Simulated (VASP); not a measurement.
## SbSe2: energy above the lowest point against volume scale, fitted and tested on a withheld row

System: SbSe2, 1 Sb and 2 Se in the cell, space group P-3m1. It takes the structure of COD entry 1538289, VSe2 (space group 164 there), with some of its atoms replaced by other elements, volume scaled by an estimate. From the study “A VASP study of SbSe2 (PBE): structure first, properties next”.

Method: PBE; plane waves and PAW (Sb, Se); invented cell (VASP 6.6.1). Settings shared by all rows: PAW datasets (Sb, Se), PAW release PBE 64, 7×7×4 k-mesh, ENCUT 400 eV, ISMEAR 0, SIGMA 0.05 eV. The other levels ran on the cell relaxed with PBE, and without spin-orbit coupling unless named. Spin-orbit coupling is left out, and with elements this heavy it would split and shift bands near the Fermi level. The k-sampling is coarse for a metal, so the Fermi level, pressures and the shape of the cell carry errors. With an odd electron count and no spin the cell is a metal by construction. The bonds form layers, and without a dispersion term the spacing between them, and what depends on it, is unreliable. All values are for a static lattice at zero temperature.

The table, with one value held back:

```csv
volume scale,energy above the lowest point (meV/atom)
0.94,20.35
0.96,8.82
0.98,?
1,0.00
1.02,1.72
1.04,6.96
1.06,15.33
```

Q: What energy above the lowest point should the row at volume scale = 0.98 hold? Fit a suitable law to the other rows.

**Law.** Energy against volume follows the Birch–Murnaghan form, which is a polynomial in the Eulerian strain: third order, a cubic in t = (V/1)^(−2/3) − 1. In symbols, E = c0 + c1 t + c2 t² + c3 t³, with energy above the lowest point in meV/atom.

**Fit.** Least squares on 6 rows gives c0 = 0.0010779, c1 = 12.8011, c2 = 11026.5 and c3 = 3416.63.

```csv
volume scale,t,computed,fit,computed − fit
0.94,0.042113,20.35,20.351,-0.001
0.96,0.027588,8.82,8.818,0.002
1,0,0.00,0.001,-0.001
1.02,-0.013115,1.72,1.722,-0.002
1.04,-0.025808,6.96,6.956,0.004
1.06,-0.038101,15.33,15.331,-0.001
```

The slope vanishes at t = -5.81e-4, so the minimum lies at V = 1 × (1 + t)^(−3/2) = 1.001.

Shape and fractional positions are held, so this modulus can lie above that of a cell free to relax.

**Prediction.** At volume scale = 0.98, t = 0.01356, so the law predicts 2.211 meV/atom. The computed value is 2.21 meV/atom, within one unit of its last digit of the prediction. The row lies between fitted rows, so this is an interpolation. The miss is of the size of the rounding of the printed values.

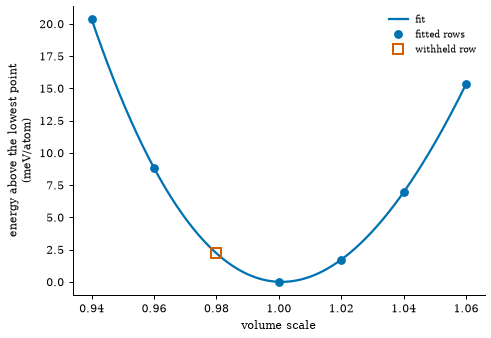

The rows, the fitted law and the withheld row.

Wall times in the study that this comes from, which may hold more runs than are used here (VASP, SCF, PBE, SbSe2, 3 atoms, k-mesh 7×7×4, cutoff 400 eV): 6 runs, 29 to 35 s each, on 1 MPI rank of AMD EPYC 7R43 (Zen 3), shared host.

[Lines on the potential files, build, host, timing and source positions are cut from VASP's logs without a mark.]

[Logs are printed without paths, hosts, clocks, repeated set-up lines and the standing remarks that a program may print on its own settings, such as how far it seeks lower states.]

[Hosts, paths, dates, database ids (printed as entryN), source tags and the programs' standing remarks are cut or masked in the printed files.]

[A measured line is paired with the nearest computed mode of its activity, which favours agreement.]

[In band tables of VASP the shares of atoms and orbitals are scaled to a sum of 1 inside the atoms' spheres.]
